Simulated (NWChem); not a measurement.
# H2S (hydrogen sulfide): levels of theory compared

Wanted: a comparison of 6 runs (HF/cc-pVDZ, HF/def2-SVP, BP86/def2-TZVP, B3LYP/pcseg-2, MP2/aug-cc-pVTZ, CCSD/aug-cc-pVTZ) of H2S (hydrogen sulfide). 

The calculation is run with NWChem 7.3.0.

**Experimental background.**

For the gas, Raman spectroscopy puts the symmetric stretch ν₁ at 2602 cm⁻¹ at room temperature, in a natural fluid inclusion that also holds CH₄, CO₂ and N₂ [3]. Infrared absorption of H₂S diluted in SF₆ has its characteristic peak at 2625 cm⁻¹ [2]. The first is assigned to ν₁ but lies roughly 10 cm⁻¹ below the value of the isolated molecule, as expected for a dense gas mixture. The second is a maximum within the rotational structure, not a band origin, and does not separate the symmetric from the antisymmetric stretch.

In ice at 10 K, H₂S formed from SO₂ and H atoms absorbs at 2559 cm⁻¹ [1]. A small band at 1860 cm⁻¹ in the deuterium experiment is assigned to the D–S stretch of solid D₂S [1]. Both belong to molecules with neighbours, which lower the stretching frequency, so the gas values suit a free-molecule calculation better. Harmonic S–H frequencies should be expected roughly 4% above the measured fundamentals.

Photofragment excitation of jet-cooled H₂S in argon gives a single rovibronic line, 0₀₀–1₁₀ (upper–lower), at 71877.7 cm⁻¹, and a feature dominated by 1₁₀–0₀₀ at 71916.5 cm⁻¹ [4]. The rotationless band origin lies between them. These lines test energy differences between specific levels, not a vertical excitation energy.

Sources

[1] "Chemical pathways of SO2 with hydrogen atoms on interstellar ice analogues" (2024, arXiv:2411.09129)
[2] "Electrochemical and Infrared Absorption Spectroscopy Detection of SF6 Decomposition Products" (2017, doi:10.3390/s17112627)
[3] "Phase transitions in natural C-O-H-N-S fluid inclusions - implications for gas mixtures and the behavior of solid H2S at low temperatures" (2021, doi:10.1038/s41467-021-27269-6)
[4] "Rotational and nuclear-spin level dependent photodissociation dynamics of H2S" (2021, doi:10.1038/s41467-021-24782-6)

This is context; the session makes no direct comparison.

## 1. The system as given

H2S has 3 atoms, charge 0, and is taken as a singlet. As SMILES, `S`. The coordinates come from a PBE0-D4/def2-TZVP relaxation.

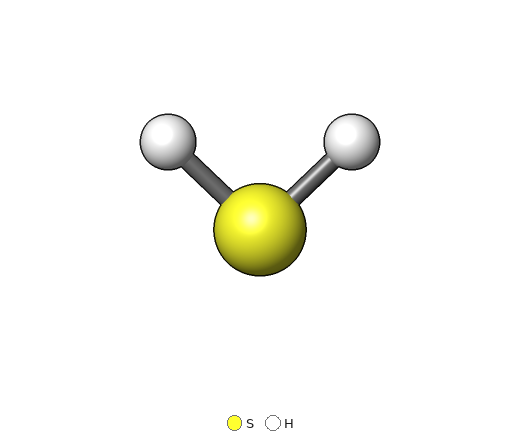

Viewed from a chosen angle; sulfur yellow, hydrogen white.

## 2. Energy and gradient at HF/cc-pVDZ (run 1)

Input file calc.nw:

```
start calc
memory stack 880 mb heap 220 mb global 1100 mb

geometry units angstroms noautosym nocenter noautoz
  S     0.495500   -0.280600    0.243900
  H     0.097900    0.997700    0.162400
  H    -0.593400   -0.717100   -0.406300
end

basis "ao basis" spherical bse
  * library cc-pVDZ
end

scf
  thresh 1e-08
  maxiter 80
end

task scf gradient
```

Command:

```bash
$ nwchem calc.nw > calc.out
```

Log:

```text
[...]
  functions       =    28
[...]
  wavefunction    = RHF
[...]
         Total SCF energy =   -398.694577192176
      One-electron energy =   -576.579485254884
      Two-electron energy =    164.985827649487
 Nuclear repulsion energy =     12.899080413221
        Time for solution =      4.2s
[...]
                         RHF ENERGY GRADIENTS
    atom               coordinates                        gradient
                 x          y          z           x          y          z
   1 S       0.936359  -0.530257   0.460904    0.003702  -0.002060   0.001826
   2 H       0.185004   1.885380   0.306892   -0.002237   0.000034  -0.001235
   3 H      -1.121363  -1.355123  -0.767796   -0.001465   0.002027  -0.000591
[...]
```

It took 6.3 s on 1 thread of Intel Xeon Platinum 8259CL at 2.50GHz (Skylake/Cascade Lake), shared host; peak memory 0.099 GiB.

## 3. Energy and forces at HF/def2-SVP (run 2)

Input file struct.nw:

```
start struct
title "H2S hf"
memory stack 880 mb heap 220 mb global 1100 mb

geometry units angstroms noautosym nocenter noautoz
S     0.495500   -0.280600    0.243900
H     0.097900    0.997700    0.162400
H    -0.593400   -0.717100   -0.406300
end

basis spherical bse
* library def2-SVP
end

scf
thresh 1e-08
maxiter 80
end

task scf gradient
```

Command:

```bash
$ nwchem struct.nw > struct.out
```

Log:

```text
[...]
  functions       =    28
[...]
  wavefunction    = RHF
[...]
         Total SCF energy =   -398.567031535949
      One-electron energy =   -576.441184023683
      Two-electron energy =    164.975072074513
 Nuclear repulsion energy =     12.899080413221
        Time for solution =      0.5s
[...]
                         RHF ENERGY GRADIENTS
    atom               coordinates                        gradient
                 x          y          z           x          y          z
   1 S       0.936359  -0.530257   0.460904    0.006694  -0.003755   0.003299
   2 H       0.185004   1.885380   0.306892   -0.002975   0.002763  -0.001347
   3 H      -1.121363  -1.355123  -0.767796   -0.003719   0.000992  -0.001952
[...]
```

Run time: 1.4 s. Hardware: 1 thread of Intel Xeon Platinum 8259CL at 2.50GHz (Skylake/Cascade Lake), shared host; peak memory 0.099 GiB.

Run 3 isn't shown in full; the table further down has it.

## 4. Energy and gradient at B3LYP/pcseg-2 (run 4)

Input file m1.xyz:

```xyz
3

S      0.495500    -0.280600     0.243900
H      0.097900     0.997700     0.162400
H     -0.593400    -0.717100    -0.406300
```

Input file run.py:

```python
from ase.io import read
from ase.calculators.nwchem import NWChem

molecule = read('m1.xyz')

calc = NWChem(
    label='m1',
    theory='dft',
    memory='2200 mb',
    basis='pcseg-2',
    basispar='spherical bse',
    dft={'xc': 'b3lyp', 'mult': '1', 'grid': 'xfine', 'convergence': 'energy 1e-08', 'iterations': '100', 'mulliken': None},
)
molecule.calc = calc

forces = molecule.get_forces()
print("Total energy (eV):", round(molecule.get_potential_energy(), 6))
print("forces (eV/A):")
for s, f in zip(molecule.symbols, forces):
    print(f"{s:2s} {f[0]:10.5f} {f[1]:10.5f} {f[2]:10.5f}")
print("dipole (e A):", molecule.get_dipole_moment().round(4))
```

Command:

```bash
$ export ASE_NWCHEM_COMMAND="nwchem PREFIX.nwi > PREFIX.nwo"
$ python run.py
```

Log:

```text
Total energy (eV): -10869.187319
forces (eV/A):
S     0.02869   -0.01789    0.01394
H    -0.00211    0.04119    0.00329
H    -0.02664   -0.02324   -0.01728
dipole (e A): [-0.1962  0.1111 -0.0966]
```

The calculator wrote m1.nwi:

```
title "m1"

permanent_dir m1

scratch_dir m1

start m1

geometry units angstrom nocenter noautosym noautoz
  S  4.9550000000000000e-01 -2.8060000000000002e-01 2.4390000000000001e-01
  H  9.7900000000000001e-02 9.9770000000000003e-01 1.6239999999999999e-01
  H  -5.9340000000000004e-01 -7.1709999999999996e-01 -4.0629999999999999e-01
end

memory 2200 mb

basis spherical bse noprint
   * library pcseg-2
end

dft
  xc b3lyp
  mult 1
  grid xfine
  convergence energy 1e-08
  iterations 100
  mulliken
end

task dft gradient
```

m1.nwo:

```text
Northwest Computational Chemistry Package (NWChem) 7.3.0
             --------------------------------------------------------

           Job information
           ---------------

    nwchem branch   = 7.3.0
    use scalapack   = T
    input           = m1.nwi
    prefix          = m1.
    data base       = m1/m1.db
    status          = startup
    nproc           =        1

           Memory information
           ------------------

    heap     =     72089596 doubles =      550.0 Mbytes
    stack    =     72089601 doubles =      550.0 Mbytes
    global   =    144179200 doubles =     1100.0 Mbytes (distinct from heap & stack)
    total    =    288358397 doubles =     2200.0 Mbytes
    verify   = yes
    hardfail = no

[... 85 lines left out ...]
  convergence criterion.
[... 39 lines left out ...]
          Spatial weights used:  Erf1
[... 73 lines left out ...]
         Total DFT energy =     -399.435269824221
[... 3 lines left out ...]
 Nuclear repulsion energy =       12.899080413221
[... 501 lines left out ...]
          Convergence on gradient requested:  5.00D-04
[... 26 lines left out ...]
          total energy or number of iterations.
[... 21 lines left out ...]
                                        m1

  charge          =   0.00
  wavefunction    = closed shell

                         DFT ENERGY GRADIENTS

    atom               coordinates                        gradient
                 x          y          z           x          y          z
   1 S       0.936359  -0.530257   0.460904   -0.000558   0.000348  -0.000271
   2 H       0.185004   1.885380   0.306892    0.000041  -0.000801  -0.000064
   3 H      -1.121363  -1.355123  -0.767796    0.000518   0.000452   0.000336

                 ----------------------------------------
                 |  Time  |  1-e(secs)   |  2-e(secs)   |
                 ----------------------------------------
                 |  CPU   |       0.00   |       1.32   |
                 ----------------------------------------
                 |  WALL  |       0.00   |       1.32   |
                 ----------------------------------------

 Task  times  cpu:       11.8s     wall:       11.8s
 Total times  cpu:       11.9s     wall:       11.9s
```

It took 14 s on 1 thread of Intel Xeon Platinum 8259CL at 2.50GHz (Skylake/Cascade Lake), shared host; peak memory 0.13 GiB.

Run 5 isn't shown in full; the table further down has it.

## 5. The energy at CCSD/aug-cc-pVTZ (run 6)

Input file work.nw:

```
start work
memory 2200 mb

geometry units angstrom noautosym nocenter noautoz
  S      0.495500    -0.280600     0.243900
  H      0.097900     0.997700     0.162400
  H     -0.593400    -0.717100    -0.406300
end

basis "ao basis" spherical bse
  * library aug-cc-pVTZ
end

scf
  thresh 1e-08
  maxiter 80
  noprint "final vectors analysis"
end

ccsd
  freeze core 5
  maxiter 60
end

task ccsd energy
```

Command:

```bash
$ nwchem work.nw > work.out
```

Log:

```text
[...]
  functions       =    96
[...]
  wavefunction    = RHF
[...]
         Total SCF energy =   -398.713789134532
      One-electron energy =   -576.540361253634
      Two-electron energy =    164.927491705881
 Nuclear repulsion energy =     12.899080413221
        Time for solution =     32.3s
[...]
 Total MP2 energy:           -398.908793015380240
[...]
             energy      energy      error      ampl     ampl      Block
                                                time     time      time
[...]
 Total CCSD energy:           -398.932279491688689
[...]
```

Run time: 2.7 min. Hardware: 1 thread of Intel Xeon Platinum 8259CL at 2.50GHz (Skylake/Cascade Lake), shared host; peak memory 0.12 GiB.

## 6. All runs side by side

| run | level | iteration cap | module | energy (Eh) | dipole moment (D) | HOMO energy (eV) | LUMO energy (eV) | wall time |
| --- | --- | --- | --- | --- | --- | --- | --- | --- |
| 1 | HF/cc-pVDZ | 80 | scf | -398.694577 | 1.30 | -10.35 | 4.38 | 6.3 s |
| 2 | HF/def2-SVP | 80 | scf | -398.567032 | 1.33 | -10.30 | 4.67 | 1.4 s |
| 3 | BP86/def2-TZVP | 100 | dft | -399.448350 | 1.13 | -6.30 | -0.52 | 9.6 s |
| 4 | B3LYP/pcseg-2 | 100 | dft | -399.435270 | 1.18 | -7.28 | 0.07 | 14 s |
| 5 | MP2/aug-cc-pVTZ | 80 | mp2 | -398.908793 | 1.01 | -10.49 | 0.78 | 93 s |
| 6 | CCSD/aug-cc-pVTZ | 80 | ccsd | -398.932279 | – | – | – | 2.7 min |

## 7. Results

```
                                          quantity          value
                               run 6: total energy  -398.93228 Eh
run 6: correlation energy (5 core orbitals frozen)     -218.5 mEh
```

In words: Over runs 1, 2, 3, 4, 5 the dipole moment (its size) runs from 1.01 D (MP2/aug-cc-pVTZ) to 1.33 D (HF/def2-SVP). The two ends differ in method and basis. Over runs 1, 2, 3, 4 the HOMO–LUMO gap runs from 5.78 eV (BP86/def2-TZVP) to 14.97 eV (HF/def2-SVP). Totals of different functionals can't be ranked against each other. All runs together took 4.8 min, the longest 2.7 min.
